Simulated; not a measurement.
# Cost against accuracy in the optics of CrTeSe (model structure)

Aim: to see which settings the spectrum of CrTeSe (model structure) depends on, and what each costs. The structure is a model built here, which may or may not match a known phase.

Method: DFT, PBE, plane-wave PAW, default files, scalar-relativistic, independent-particle optical response without local fields.

## (1) The starting structure

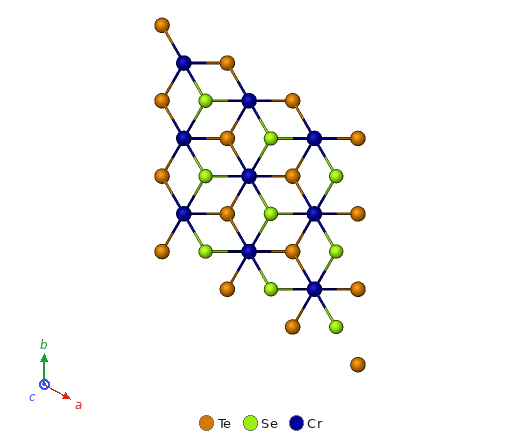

Start, viewed from above; tellurium orange, selenium green, chromium blue. 3×3×1 cells are drawn. Bonds to atoms that aren't drawn are left out. Some periodic images of atoms are drawn too.

The cell holds 3 atoms: 1 Te, 1 Se and 1 Cr. Its edges and angles: a = 3.712 Å, b = 3.712 Å, c = 29.707 Å, α = 90.0°, β = 90.0°, γ = 120.0°. The Te of the upper face replaced by Se in a single layer of CrTe2. Vacuum lies along c. The height across the vacuum is the one that the program set for its solve, not the one typed.

## (2) Relaxation

The structure was built or cut out here, so it is relaxed before any spectrum is computed.

This step: DFT, PBE, plane-wave PAW, default files, scalar-relativistic, relaxation.

File input.yaml:

```yaml
crystal:
  lattice:
    - [3.71245283, 0.0, 0.0]
    - [-1.85622642, 3.21507846, 0.0]
    - [0.0, 0.0, 19.07343433]
  atoms:
    - { symbol: Te, position: [0.0, 0.0, 0.42257662] }
    - { symbol: Se, position: [0.66666667, 0.33333333, 0.57742338] }
    - { symbol: Cr, position: [0.33333333, 0.66666667, 0.5], spin: 3.0 }
  periodic: [true, true, false]
magnetization:
  spin_polarized: true
kpoints:
  mp_grid: { grid: [8, 8, 1] }
scf:
  occupations: { method: fermi_dirac, width: 0.05 }
hamiltonian:
  xc: pbe
  pseudopotentials: { kind: paw }
output:
  forces: true
  stress: true
relax:
  f_tol: 0.02
  max_steps: 50
  cell: {}
```

Command:

```sh
$ dft run input.yaml --threads 4 --pin off --max-ram 8192MiB --backend cpu --events-out ev --progress --plain --runs-dir out
```

Numbers of over 12 decimals in the logs are rounded to 6 here.

The log of the run:

```text
[...]
cell:  # Å, volume = 329.0522 Å³
    - [3.576336, 2.7809083982519407e-9, 0]
    - [-1.788168, 3.097197, 0]
    - [0, 0, 29.706919]
  atoms:
    - { symbol: Te, position: [-1.757637488108502e-18, 0, 0.265382] }
    - { symbol: Se, position: [0.666667, 0.333333, 0.371206] }
    - { symbol: Cr, position: [0.333333, 0.666667, 0.326493] }
[key lines of the parts left out:]
SCF converged after 9 iterations
Magnetization: 2.2875 μB (24.1438 up, 21.8562 down)
Free energy (F): -15827.750840 eV
Fermi energy:    -5.252007 eV
P = ½ c Tr σ = -0.0003 N/m
```

Elapsed: 24 s, on 4 threads of Intel Xeon 6975P-C (Granite Rapids), shared host; peak memory 0.78 GiB; 88 s of CPU time.

With the open boundary the program solves in a cell lengthened to 29.7 Å along the normal; volumes below are of that cell.

Relaxation path:

```csv
step,energy less that of the first step (eV),largest force component (eV/Å),volume (Å³)
1,0.0000,2.0790,354.58
2,-0.2948,0.4069,341.42
3,-0.2886,0.7152,330.55
4,-0.3267,0.0244,333.68
5,-0.3282,0.0316,330.72
6,-0.3286,0.0023,329.05
7*,-0.3277,0.0025,329.05
```

Relaxation steps marked * repeat the geometry before them on a plane-wave basis chosen anew for their cell, so energy and pressure can jump there. Relaxation step 3 was tried and not accepted.

Forces are held to the 6 operations that the run works with; a distortion that breaks them can't arise in this run.

```
cell as run  before  after  change
      a (Å)   3.712  3.576  -3.7 %
      b (Å)   3.712  3.576  -3.7 %
```

The atoms that moved most (Å, along periodic axes as changes of fractional coordinates times the final cell, across vacuum about the mean position):

```csv
atom,dx,dy,dz,length
Te1,0.000,0.000,-0.176,0.176
Cr3,0.000,0.000,0.162,0.162
Se2,0.000,0.000,0.014,0.014
```

Final coordinates:

```xyz
3
Lattice="3.5763 0.0000 0.0000 -1.7882 3.0972 0.0000 0.0000 0.0000 29.7069" Properties=species:S:1:pos:R:3
Te    0.0000    0.0000    7.8837
Se    1.7882    1.0324   11.0274
Cr    0.0000    2.0648    9.6991
```

The relaxation ends with a largest force component of 0.0025 eV/Å.

## (3) Spectrum

With the density converged, the vertical transitions are summed over the zone.

This step: DFT, PBE, plane-wave PAW, default files, scalar-relativistic, independent-particle optical response without local fields.

File input.yaml:

```yaml
crystal:
  lattice:
    - [3.5763355693, 2.8e-09, 0.0]
    - [-1.788167787, 3.097197454, 0.0]
    - [0.0, 0.0, 29.7069190161]
  atoms:
    - { symbol: Te, position: [0.0, 0.0, 0.2653815271] }
    - { symbol: Se, position: [0.6666666667, 0.3333333333, 0.3712056445] }
    - { symbol: Cr, position: [0.3333333333, 0.6666666667, 0.32649323], spin: 3.0 }
  periodic: [true, true, false]
magnetization:
  spin_polarized: true
kpoints:
  mp_grid: { grid: [11, 11, 1] }
scf:
  occupations: { method: fermi_dirac, width: 0.05 }
hamiltonian:
  xc: pbe
  pseudopotentials: { kind: paw }
output:
  optics:
    e_range: [0, 10]
    de: 0.05
    sigma: 0.15
    drude_damping: 0.1
    nscf_kmesh: { grid: [21, 21, 1] }
    bands: { spectra_wanted_up_to: 10 }
```

The log of the run:

```text
[...]
Crystal: 3 atoms, lattice volume = 329.052 Å³
Basis set: ecut = 420 eV, 6309 PW (Γ)
Bands: 30, of which v1, the nominal top of the filled ones, is band 23 counted from 1 (22 counted from 0)
[...]
k-points: 16 of 121 (time reversal used)
[...]
SCF 1 converged in 14 iterations: F = -15827.759660 eV  dr2 = 2.67e-13
[...]
SCF converged after 14 iterations
Magnetization: 2.4274 μB (24.2137 up, 21.7863 down)
[...]
Free energy (F): -15827.759660 eV
[...]
Fermi energy:    -5.235144 eV
[...]
(head of the table of spectra)
# intraband_term = drude
# n_periodic_directions = 2
# eps1_interband_at_0(xx yy zz xy xz yz) = 9.195895 9.195895 2.827122 -0.000000 -0.000000 -0.000000
# eps1_interband_at_0_completed(xx yy zz) = 9.224739 9.224739 2.856408
# k_sum = mesh_cells
# eps2_relative_error = 0.0014
# drude_weight_relative_error = 0.0039
# eps1_interband_at_0_relative_error = 0.0218
# f_sum_interband_n_eff(xx yy zz) = 18.197686 18.197686 18.873996
# f_sum_interband_n_eff_momentum_only(xx yy zz) = 13.685498 13.685498 14.111270
# fermi_ev = -5.248992
# fermi_mp_grid = 21 21 1
# fermi_mp_shift = 0 0 0
# occupation_method = fermi_dirac
# smearing_width_ev = 5e-2
# drude_damping_ev = 1e-1
# drude_plasma_energy_squared_ev2(xx yy zz xy xz yz) = 2.984294 2.984294 0.000000 -0.000000 0.000000 0.000000
# drude_plasma_energy_ev(xx yy zz) = 1.727511 1.727511 0.000000
# f_sum_intraband_n_eff(xx yy zz) = 0.712183 0.712183 0.000000
# f_sum_n_eff(xx yy zz) = 18.909869 18.909869 18.873996 of n_electrons = 46.000000
```

Elapsed: 97 s, on 4 threads; peak memory 2.9 GiB; 5.5 min of CPU time.

This step gave:

| Property | Result |
| --- | --- |
| magnetization | 2.427 μB |
| absolute magnetization | 3.222 μB |
| site moments | -0.1363, -0.1195, 2.503 μB |
| strongest absorbance peak | 7.252 eV |
| peak absorbance | 13.30 % |
| bands summed | 60 |
| spectra valid up to | 15.25 eV |
| program's estimate of the k-sum error in Im epsilon | 0.14 % |
| electrons in the f-sum | 18.91 |

The absorbance of the free sheet, E ∥ x or y has structure finer than the step of the table below, so its rows give means over 0.5 eV, whole bins alone (the curve runs from 0.3 to 10 eV). Peaks (eV: height): 1.55: 12.5, 2.25: 11.7, 2.95: 12.6, 4.10: 12.6, 4.95: 9.58, 7.25: 13.3, 9.25: 12.9.

Table of absorbance of the free sheet, E ∥ x or y by photon energy; means over each step:

| photon energy (eV) | absorbance of the free sheet, E ∥ x or y (%) |
| --- | --- |
| 1.0 | 5.17 |
| 1.5 | 10.5 |
| 2.0 | 8.51 |
| 2.5 | 9.52 |
| 3.0 | 11.3 |
| 3.5 | 9.81 |
| 4.0 | 11.3 |
| 4.5 | 8.64 |
| 5.0 | 8.48 |
| 5.5 | 6.10 |
| 6.0 | 5.93 |
| 6.5 | 7.73 |
| 7.0 | 11.4 |
| 7.5 | 10.3 |
| 8.0 | 8.56 |
| 8.5 | 9.83 |
| 9.0 | 12.0 |
| 9.5 | 11.6 |

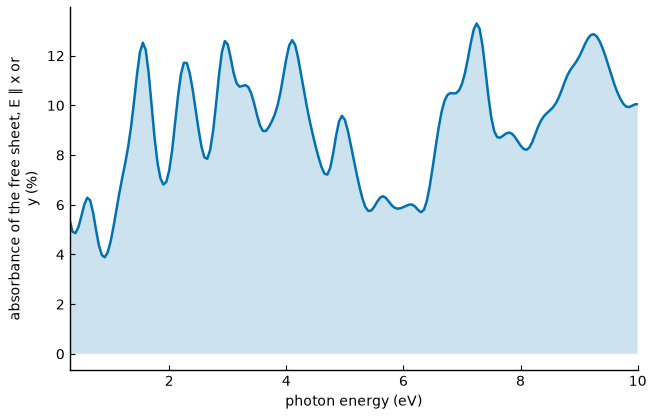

Absorbance of the free sheet, E ∥ x or y, plotted against photon energy.

## (4) Functional LDA

Another local or semilocal functional on the same cell shows how much of the result is the choice of functional.

This step: DFT, LDA, plane-wave PAW, default files, scalar-relativistic, independent-particle optical response without local fields.

Changes to input.yaml since step 3:

```diff
@@ -17,3 +17,3 @@
 hamiltonian:
-  xc: pbe
+  xc: lda
   pseudopotentials: { kind: paw }
```

The log of the run:

```text
[...]
Crystal: 3 atoms, lattice volume = 329.052 Å³
Basis set: ecut = 420 eV, 6309 PW (Γ)
Bands: 30, of which v1, the nominal top of the filled ones, is band 23 counted from 1 (22 counted from 0)
[...]
k-points: 16 of 121 (time reversal used)
[...]
SCF 1 converged in 14 iterations: F = -15533.908298 eV  dr2 = 2.93e-13
[...]
SCF converged after 14 iterations
Magnetization: 2.3948 μB (24.1974 up, 21.8026 down)
[...]
Free energy (F): -15533.908298 eV
[...]
Fermi energy:    -5.404987 eV
[...]
(head of the table of spectra)
# intraband_term = drude
# n_periodic_directions = 2
[...]
# eps1_interband_at_0_completed(xx yy zz) = 12.030366 12.030366 2.920203
# k_sum = mesh_cells
# eps2_relative_error = 0.0011
# drude_weight_relative_error = 0.0041
# eps1_interband_at_0_relative_error = 0.0138
# f_sum_interband_n_eff(xx yy zz) = 18.433382 18.433382 19.039175
# f_sum_interband_n_eff_momentum_only(xx yy zz) = 13.825014 13.825014 14.208350
# fermi_ev = -5.422484
# fermi_mp_grid = 21 21 1
# fermi_mp_shift = 0 0 0
# occupation_method = fermi_dirac
# smearing_width_ev = 5e-2
# drude_damping_ev = 1e-1
[...]
# drude_plasma_energy_ev(xx yy zz) = 1.625552 1.625552 0.000000
# f_sum_intraband_n_eff(xx yy zz) = 0.630597 0.630597 0.000000
# f_sum_n_eff(xx yy zz) = 19.063979 19.063979 19.039175 of n_electrons = 46.000000
```

Run time: 1.7 min. Hardware: 4 threads; peak memory 2.9 GiB.

Read-outs, printed or worked out from the files:

* magnetization: 2.395 μB
* absolute magnetization: 3.065 μB
* site moments: -0.1197, -0.09933, 2.422 μB
* strongest absorbance peak: 1.327 eV
* peak absorbance: 13.63 %
* bands summed: 61
* spectra valid up to: 15.68 eV
* program's estimate of the k-sum error in Im epsilon: 0.11 %
* electrons in the f-sum: 19.06

The absorbance of the free sheet has structure finer than the step of the table below, so its rows give means over 0.5 eV, whole bins alone (the curve runs from 0.3 to 10 eV). Peaks (eV: height): base run 1.55: 12.5, 2.25: 11.7, 2.95: 12.6, 4.10: 12.6, 4.95: 9.58, 7.25: 13.3, 9.25: 12.9; functional LDA 1.35: 13.6, 2.20: 12.9, 2.80: 12.0, 4.05: 12.5, 4.90: 9.64, 7.20: 13.2, 9.15: 12.8.

The runs together. Absorbance of the free sheet against photon energy; means over each step:

```
photon energy (eV)  base run (%)  functional LDA (%)
               1.0          5.17                6.99
               1.5          10.5                10.6
               2.0          8.51                9.61
               2.5          9.52                9.97
               3.0          11.3                10.6
               3.5          9.81                9.66
               4.0          11.3                11.2
               4.5          8.64                8.05
               5.0          8.48                8.41
               5.5          6.10                6.35
               6.0          5.93                5.56
               6.5          7.73                8.28
               7.0          11.4                11.7
               7.5          10.3                9.84
               8.0          8.56                8.59
               8.5          9.83                10.0
               9.0          12.0                12.3
               9.5          11.6                11.5
```

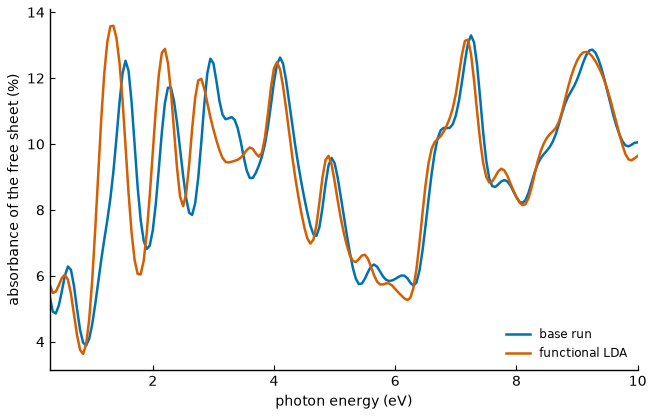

Absorbance of the free sheet against photon energy.

The strongest peak, at 7.25 eV before, now lies at 1.33 eV (another peak of like height takes the lead), at about the same cost.

## (5) Biaxial strain, x -2.0 %, y -2.0 %

Deforming the cell changes overlaps and with them gaps and oscillator strengths.

This step: DFT, PBE, plane-wave PAW, default files, scalar-relativistic, independent-particle optical response without local fields.

input.yaml, the sections that differ from step 4:

```yaml
crystal:
  lattice:
    - [3.5048088579, 2.7e-09, 0.0]
    - [-1.7524044313, 3.035253505, 0.0]
    - [0.0, 0.0, 29.7069190161]
  atoms:
    - { symbol: Te, position: [0.0, 0.0, 0.2653815271] }
    - { symbol: Se, position: [0.6666666667, 0.3333333333, 0.3712056445] }
    - { symbol: Cr, position: [0.3333333333, 0.6666666667, 0.32649323], spin: 3.0 }
  periodic: [true, true, false]
kpoints:
  mp_grid: { grid: [12, 12, 1] }
hamiltonian:
  xc: pbe
  pseudopotentials: { kind: paw }
# magnetization, scf, output: as in step 4
```

The log of the run:

```text
[...]
Crystal: 3 atoms, lattice volume = 316.022 Å³
Basis set: ecut = 420 eV, 6153 PW (Γ)
Bands: 30, of which v1, the nominal top of the filled ones, is band 23 counted from 1 (22 counted from 0)
[...]
k-points: 19 of 144 (time reversal used)
[...]
SCF 1 converged in 13 iterations: F = -15827.732544 eV  dr2 = 2.43e-12
[...]
SCF converged after 13 iterations
Magnetization: 2.3735 μB (24.1867 up, 21.8133 down)
[...]
Free energy (F): -15827.732544 eV
[...]
Fermi energy:    -5.118106 eV
[...]
(head of the table of spectra)
# intraband_term = drude
# n_periodic_directions = 2
[...]
# eps1_interband_at_0_completed(xx yy zz) = 9.394053 9.394053 2.872061
# k_sum = mesh_cells
# eps2_relative_error = 0.0015
# drude_weight_relative_error = 0.0043
# eps1_interband_at_0_relative_error = 0.0221
# f_sum_interband_n_eff(xx yy zz) = 18.345648 18.345648 19.028076
# f_sum_interband_n_eff_momentum_only(xx yy zz) = 13.738560 13.738560 14.169553
# fermi_ev = -5.122295
# fermi_mp_grid = 21 21 1
# fermi_mp_shift = 0 0 0
# occupation_method = fermi_dirac
# smearing_width_ev = 5e-2
# drude_damping_ev = 1e-1
[...]
# drude_plasma_energy_ev(xx yy zz) = 1.766625 1.766625 0.000000
# f_sum_intraband_n_eff(xx yy zz) = 0.715304 0.715304 0.000000
# f_sum_n_eff(xx yy zz) = 19.060952 19.060952 19.028076 of n_electrons = 46.000000
```

Elapsed: 89 s, on 4 threads; peak memory 2.8 GiB.

Numbers from this step:

```
magnetization                                       : 2.373 μB
absolute magnetization                              : 3.099 μB
site moments                                        : -0.1298, -0.1013, 2.410 μB
strongest absorbance peak                           : 7.357 eV
peak absorbance                                     : 13.38 %
bands summed                                        : 60
spectra valid up to                                 : 15.53 eV
program's estimate of the k-sum error in Im epsilon : 0.15 %
```

The atoms keep their fractional positions in the strained cell; they aren't relaxed.

The absorbance of the free sheet has structure finer than the step of the table below, so its rows give means over 0.5 eV, whole bins alone (the curve runs from 0.3 to 10 eV). Peaks (eV: height): base run 1.55: 12.5, 2.25: 11.7, 2.95: 12.6, 4.10: 12.6, 4.95: 9.58, 7.25: 13.3, 9.25: 12.9; biaxial strain, x -2.0 %, y -2.0 % 0.65: 6.32, 1.40: 12.8, 2.40: 13.1, 3.05: 12.7, 4.30: 13.0, 7.35: 13.4, 9.40: 12.8.

The runs together. Table of absorbance of the free sheet by photon energy; means over each step:

```csv
photon energy (eV),base run (%),"biaxial strain, x -2.0 %, y -2.0 % (%)"
1.0,5.17,4.97
1.5,10.5,11.6
2.0,8.51,7.79
2.5,9.52,11.2
3.0,11.3,11.2
3.5,9.81,10.4
4.0,11.3,10.4
4.5,8.64,11.1
5.0,8.48,8.67
5.5,6.10,6.99
6.0,5.93,5.86
6.5,7.73,7.61
7.0,11.4,11.6
7.5,10.3,11.8
8.0,8.56,8.39
8.5,9.83,9.47
9.0,12.0,11.2
9.5,11.6,12.3
```

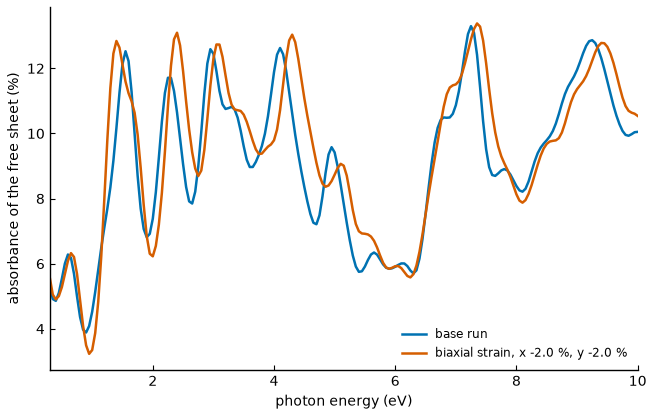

Absorbance of the free sheet against photon energy.

The strongest peak goes from 7.25 to 7.36 eV, at about the same cost.

(Part 1 of 2 ends here.)

[Logs are printed without paths, hosts, clocks, repeated set-up lines and the standing remarks that a program may print on its own settings, such as how far it seeks lower states.]

[Hosts, paths, dates, database ids (printed as entryN), source tags and the programs' standing remarks are cut or masked in the printed files.]
